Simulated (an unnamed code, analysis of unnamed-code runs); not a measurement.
**Where NiV (split vacancy) puts its levels in the gap of C (Fd-3m)**

Aim: at which Fermi levels does NiV (split vacancy) in C (Fd-3m) change its charge? The model is a cell of 64 host atoms with 2 C taken out and 1 Ni put in.

Main program and level: unnamed code; place-levels on LDA runs: charge-transition levels and formation energies with image-charge correction and potential alignment at the atomic sites.

Experimental background.

“Fermi level pinning by defects can explain the large reported carbon 1s binding energy variations in diamond” (2019, arxiv:1902.02958) quotes from earlier work for C, diamond (bulk crystal): band gap (band gap, experimental literature value) 5.5 eV [literature value quoted in passing in the introduction; temperature not stated].

Report form: the programs' logs are mostly left out.

### 1. The starting structure

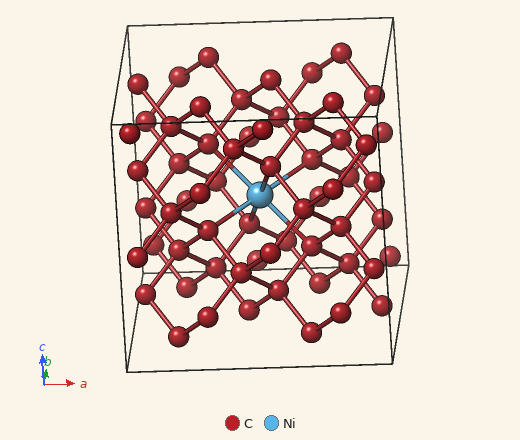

The starting structure, seen slightly off an axis (carbon red, nickel blue). Bonds to atoms that aren't drawn are left out.

The cell holds 63 atoms: 62 C and 1 Ni. Its edges and angles: a = 7.063 Å, b = 7.063 Å, c = 7.063 Å, α = 90.0°, β = 90.0°, γ = 90.0°. It derives from C (space group Fd-3m). Nearest the centre at fractional (0.438, 0.438, 0.562): Ni63 at 0.00 Å, C59 at 1.92 Å, C26 at 1.92 Å, C22 at 1.92 Å, C41 at 1.92 Å, C37 at 1.92 Å, C12 at 1.92 Å, C27 at 2.61 Å.

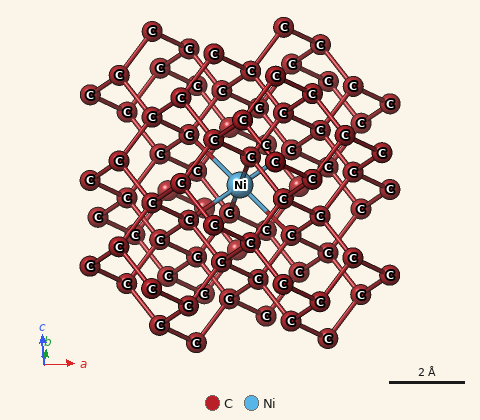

The atoms within 5 Å of the centre.

Coordinates:

```xyz
63
Lattice="7.0635 0.0000 0.0000 0.0000 7.0635 0.0000 0.0000 0.0000 7.0635" Properties=species:S:1:pos:R:3 pbc="T T T"
C     0.0000    0.0000    0.0000
C     0.0000    1.7659    1.7659
C     1.7659    0.0000    1.7659
C     1.7659    1.7659    0.0000
C     0.8829    0.8829    0.8829
C     0.8829    2.6488    2.6488
C     2.6488    0.8829    2.6488
C     2.6488    2.6488    0.8829
C     0.0000    0.0000    3.5317
C     0.0000    1.7659    5.2976
C     1.7659    0.0000    5.2976
C     1.7659    1.7659    3.5317
C     0.8829    0.8829    4.4147
C     0.8829    2.6488    6.1805
C     2.6488    0.8829    6.1805
C     0.0000    3.5317    0.0000
C     0.0000    5.2976    1.7659
C     1.7659    3.5317    1.7659
C     1.7659    5.2976    0.0000
C     0.8829    4.4147    0.8829
C     0.8829    6.1805    2.6488
C     2.6488    4.4147    2.6488
C     2.6488    6.1805    0.8829
C     0.0000    3.5317    3.5317
C     0.0000    5.2976    5.2976
C     1.7659    3.5317    5.2976
C     1.7659    5.2976    3.5317
C     0.8829    4.4147    4.4147
C     0.8829    6.1805    6.1805
C     2.6488    4.4147    6.1805
C     2.6488    6.1805    4.4147
C     3.5317    0.0000    0.0000
C     3.5317    1.7659    1.7659
C     5.2976    0.0000    1.7659
C     5.2976    1.7659    0.0000
C     4.4147    0.8829    0.8829
C     4.4147    2.6488    2.6488
C     6.1805    0.8829    2.6488
C     6.1805    2.6488    0.8829
C     3.5317    0.0000    3.5317
C     3.5317    1.7659    5.2976
C     5.2976    0.0000    5.2976
C     5.2976    1.7659    3.5317
C     4.4147    0.8829    4.4147
C     4.4147    2.6488    6.1805
C     6.1805    0.8829    6.1805
C     6.1805    2.6488    4.4147
C     3.5317    3.5317    0.0000
C     3.5317    5.2976    1.7659
C     5.2976    3.5317    1.7659
C     5.2976    5.2976    0.0000
C     4.4147    4.4147    0.8829
C     4.4147    6.1805    2.6488
C     6.1805    4.4147    2.6488
C     6.1805    6.1805    0.8829
C     3.5317    5.2976    5.2976
C     5.2976    3.5317    5.2976
C     5.2976    5.2976    3.5317
C     4.4147    4.4147    4.4147
C     4.4147    6.1805    6.1805
C     6.1805    4.4147    6.1805
C     6.1805    6.1805    4.4147
Ni    3.0903    3.0903    3.9732
```

The host's dielectric constants go in as inputs: 5.87 for the electrons alone, 5.87 with the ions, from a response run on this crystal (DFPT, PBEsol) at that run's own cell.

The cell's shortest repeat is 7.1 Å.

### 2. What was run first

Levels follow from differences of total energies between charge states, each relaxed by itself.

Each atom starts 0.05 Å or so off its site in a random direction: a symmetric start keeps its symmetry, and would miss off-centre moves and Jahn–Teller distortions. Forces are taken at the zone centre alone. The cell holds 1 electron more than the neutral one, with a uniform background that keeps it neutral on the whole. The electron count is odd, so at least one spin is unpaired; this run locks the moment at 1 μB.

The sampling was tested on the host first: at the k-points planned (1x1x1 Gamma-centred) its energy lies 0.093 eV an atom from the dense-mesh value, so the final energies take a denser sampling.

One of the inputs; charge, spin and start change from state to state.

File qm1_M1.relax_smeared/input.yaml:

```yaml
crystal:
  lattice:
    - [3.53172939, 0.0, 0.0]
    - [0.0, 3.53172939, 0.0]
    - [0.0, 0.0, 3.53172939]
  atoms:
    - { symbol: C, position: [0.0, 0.0, 0.0] }
    - { symbol: C, position: [0.0, 0.5, 0.5] }
    - { symbol: C, position: [0.5, 0.0, 0.5] }
    - { symbol: C, position: [0.5, 0.5, 0.0] }
    - { symbol: C, position: [0.25, 0.25, 0.25] }
    - { symbol: C, position: [0.25, 0.75, 0.75] }
    - { symbol: C, position: [0.75, 0.25, 0.75] }
    - { symbol: C, position: [0.75, 0.75, 0.25] }
  supercell: [2, 2, 2]
  defects:
    - { vacancy: 56 }
    - { vacancy: 15 }
    - { interstitial: { symbol: Ni, position: [0.4375, 0.4375, 0.5625] } }
total_charge: -1
basis:
  ecutwfc: 420
  xc_grid: 2
hamiltonian:
  xc: lda
kpoints:
  mp_grid: { grid: [1, 1, 1] }
magnetization:
  spin_polarized: true
  initial_magnetization: 1
  spin_locking: { lock_magnetization: hard }
scf:
  occupations: { method: fermi_dirac, width: 0.01 }
  max_iter: 60
output:
  forces: true
  charged_corrections:
    epsilon: 5.87
    static_epsilon: 5.87
    defect_position: [0.4375, 0.4375, 0.5625]
relax:
  f_tol: 0.01
  max_steps: 80
  random_displacement: { amplitude: 0.05, seed: 7882 }
checkpoint:
  write: "../qm1_M1.relax_smeared.run"
  compress: false
  write_wavefunctions: true
  write_every: 100000
```

Started as:

```sh
> dft run input.yaml --threads 4 --pin off --max-ram 8478MiB --backend cpu --events-out ev --progress --plain --runs-dir out
```

The relaxed structure is kept and the sampling changed to a 2×2×2 shifted mesh.

The run of this state that the levels use, under LDA:

File qm1_M1.point/input.yaml:

```yaml
crystal:
  checkpoint: "../qm1_M1.relax_smeared.run"
  host: checkpoint
total_charge: -1
basis:
  ecutwfc: 420
  xc_grid: 2
hamiltonian:
  xc: lda
kpoints:
  mp_grid: { grid: [2, 2, 2], shift: [0.5, 0.5, 0.5] }
magnetization:
  spin_polarized: true
  initial_magnetization: 1
  spin_locking: { lock_magnetization: hard }
scf:
  occupations: { method: fermi_dirac, width: 0.01 }
  max_iter: 60
output:
  forces: true
  eigenvalues: true
  charged_corrections:
    epsilon: 5.87
    static_epsilon: 5.87
    defect_position: [0.4375, 0.4375, 0.5625]
  eigenstates: { localisation: true }
  populations: true
  efg: {}
  band_densities: [{ bands: [v1, v1] }, { bands: [c1, c1] }]
  write_density: true
  write_potential: true
  volumetric_format: npy
checkpoint:
  write: "../qm1_M1.point.run"
  compress: false
  write_wavefunctions: false
  write_every: 100000
```

Relaxations under LDA at the zone centre alone; times on 4 threads of Arm Neoverse V1, shared host:

```csv
charge,moment (μB),occupations,outcome,steps,largest displacement against the far atoms (Å),time
−1,1,fermi-dirac,converged,6,0.08,44 s
0,2,fermi-dirac,converged,6,0.08,29 s
```

Single points under LDA at a 2×2×2 shifted mesh; times on 4 threads of Arm Neoverse V1, shared host:

```csv
charge,moment (μB),occupations,outcome,time
−1,1,fermi-dirac,converged,65 s
0,2,fermi-dirac,converged,64 s
```

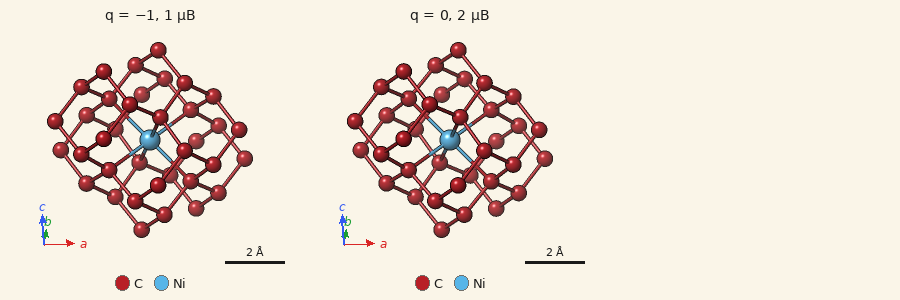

The structures near the centre after relaxation with LDA, by charge.

Distances (Å) from the ideal centre to the nearest atoms after relaxation with LDA:

```csv
charge,moment (μB),1.,2.,3.,4.,5.,6.
−1,1,Ni 0.01,C 1.96,C 1.97,C 1.97,C 1.97,C 1.97
0,2,Ni 0.01,C 1.98,C 1.98,C 1.98,C 1.99,C 1.99
```

### 3. Levels against the band edges, LDA

A charged cell interacts with its images and the background, and its potential has another zero than the host's. place-levels removes the first by a point-charge model, screened by the static dielectric constant since the ions have relaxed around the charge, and the second by comparing potentials at atoms far from the defect.

The host is a run of the defect-free crystal in the same cutoffs, grids and k-points, so that basis and sampling errors cancel in part in the differences. The host is run in a cell of 8 atoms on a matching mesh. Its band edges are searched through the zone by a band path, so the gap is smaller than, or equal to, that on the mesh. Chemical potentials are energies per atom of C (diamond) and Ni (fcc), run with the same functional and cutoff. Carbon is taken as diamond, which semilocal functionals can put about 0.1 eV an atom over graphite.

File levels.point.yaml:

```yaml
host:
  run: host.point.run
states: [qm1_M1.point.run, q0_M2.point.run]
geometry_from:
  qm1_M1.point.run: qm1_M1.relax_smeared.run
  q0_M2.point.run: q0_M2.relax_smeared.run
chemical_potentials:
  C:
    energy: -242.992617
    dataset: <sha256 of the dataset>
  Ni:
    energy: -5773.377163
    dataset: <sha256 of the dataset>
epsilon: 5.87
static_epsilon: 5.87
vertical:
  - { from: qm1_M1.point.run, to: qm1_M1.point_neutral.run }
```

Started as:

```sh
> dft place-levels levels.point.yaml -- --threads 4 --pin off --max-ram 8478MiB
```

It took 0.25 s on 4 threads of Arm Neoverse V1, shared host.

Levels between the charges placed, in eV above the valence top:

```csv
,gap (eV),(0/−1)
LDA,4.17,0.55
```

Corrections by state:

```csv
charge,moment (μB),image terms and alignment (eV),band filling (eV),ε used,"over the lowest of its charge, as the program ranks them, band filling apart (eV)"
0,2.0,0.000,-,-,0.000
−1,1.0,0.348,-,5.87,0.000
```

The charged structures listed were also run neutral, and place-levels reads from each pair, by the potential or the spins, how wide the charge is by which they differ; that can be the carrier of either run.

```csv
charge,rms radius (Å),spread where it is widest against the cell (Å),wide from (Å),reading
−1,2.7,1.57,1.22,wide
```

The neutral runs of these pairs need not share the spin of the lowest neutral state, and very wide values only mean spread over the cell.

From the program's caveats on the states, each cut to its opening words:

- charge 0 (2 μB): its moments are held at its close (magnetization.spin_locking), by a field of 0.171 eV a Bohr magneton, and its energy and levels are of the state that this [...]
- charge 0 (2 μB), −1 (1 μB): flagged: seeded moment not kept
- charge −1 (1 μB): it parts from the run at its places by a charge that spreads by about 1.6 Å along one vector (1.2 Å or more is wide), by its potential at epsilon 5.87, taken [...]
- charge −1 (1 μB): its moments are held at its close (magnetization.spin_locking), by a field of 0.126 eV a Bohr magneton, and its energy and levels are of the state that this [...]

Chemical potentials of the elements' reference phases, run alike. Formation energy by charge state (elemental references; gap 4.17 eV):

```csv
charge,at valence top (eV),at conduction bottom (eV),correction included (eV)
0,6.12,6.12,0.00
−1,6.67,2.50,0.35
```

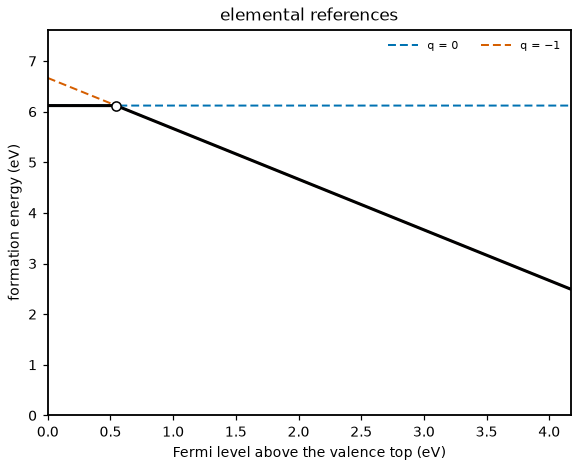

Formation energy against Fermi level; the thick line follows the lowest charge state and circles mark the transition levels.

Charge transition levels, in eV, zero at the valence-band top of the host:

```csv
,conduction bottom,valence top
NiV (split vacancy),4.17,0.00
```

```csv
,level,energy (eV)
NiV (split vacancy),(0/−1),0.55
```

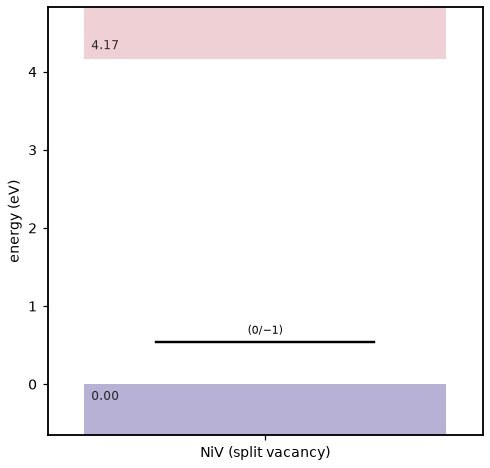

Charge transition levels. Shaded: valence and conduction bands.

### 4. Another choice

In this try the input is made faulty on purpose, to show what that does.

Another version of the file is tried.

levels.try0.yaml is levels.point.yaml with these lines changed:

```diff
-  run: host.point.run
+  run: qm1_M1.point.run
```

Started as:

```sh
> dft place-levels levels.try0.yaml -- --threads 4 --pin off --max-ram 8478MiB
```

It took 0.08 s on 4 threads of Arm Neoverse V1, shared host.

The change: a defect cell named as host.

No levels were formed: the file was rejected.

### 5. A changed set-up

A choice is tested by changing it alone.

levels.try1.yaml is levels.point.yaml with these lines changed:

```diff
+defect_position:
+  qm1_M1.point.run: [0.5575, 0.5575, 0.6825]
```

Started as:

```sh
> dft place-levels levels.try1.yaml -- --threads 4 --pin off --max-ram 8478MiB
```

It took 0.25 s on 4 threads of Arm Neoverse V1, shared host.

The change: the charge placed away from the defect.

Levels in eV above the valence top; the changed ones are not the defect's:

```csv
,gap (eV),(0/−1)
changed,4.17,0.57
as set up,4.17,0.55
```

The largest shift is 0.02 eV.

### 6. Outcome

```yaml
gap_of_the_host: 4.17 eV (LDA)
level_0_minus_1: 0.55 eV above the valence top
lowest_of_the_charges_placed_just_above_the_valence_top_0p02_ev: 0
lowest_of_the_charges_placed_just_below_the_conduction_bottom_0p02_ev: −1
lowest_formation_energy_at_mid_gap_of_the_charges_run_elemental_references: 4.58 eV
```

In words: Of the charges placed (−1 and 0), the lowest changes at 0.55 eV (0/−1) above the valence top, in a gap of 4.17 eV. Charges above 0 and below −1 were not placed, so these runs say nothing of levels that involve them. States placed: 0 at 2 μB; −1 at 1 μB. Other spin states or structures, where not listed, weren't placed. Ni is taken at its element; compounds, which aren't counted here, bound the chemical potentials and would shift these formation energies. What this leaves open: the images are only 7.1 Å apart; LDA makes the gap too small and tends to spread out bound carriers; force components of up to 0.36 eV/Å remain in a run at the final settings.

Calculation against experiment:

| quantity | measured | LDA |
| --- | --- | --- |
| band gap (least gap of the host) (eV) | 5.5 | 4.17 (-1.33 eV) |

Measured values from arxiv:1902.02958 (2019).

How well it matches: The band gap is off by -1.33 eV: a clear miss. Local and semilocal functionals usually give gaps below the measured ones. Zero-point and thermal motion shift the measured gap.

[Logs are printed without paths, hosts, clocks, repeated set-up lines and the standing remarks that a program may print on its own settings, such as how far it seeks lower states.]

[Hosts, paths, dates, database ids (printed as entryN), source tags and the programs' standing remarks are cut or masked in the printed files.]

[Where a table of states has a column of steps, it counts the stored structures, which are thinned; the runs took as many ionic steps or more.]

[A defect's name tells the site on which it was built; relaxed atoms can leave that site.]

[For some hosts the program warned that the k-mesh of the response run may be too coarse for force constants and the static dielectric constant; such warnings are not shown here.]
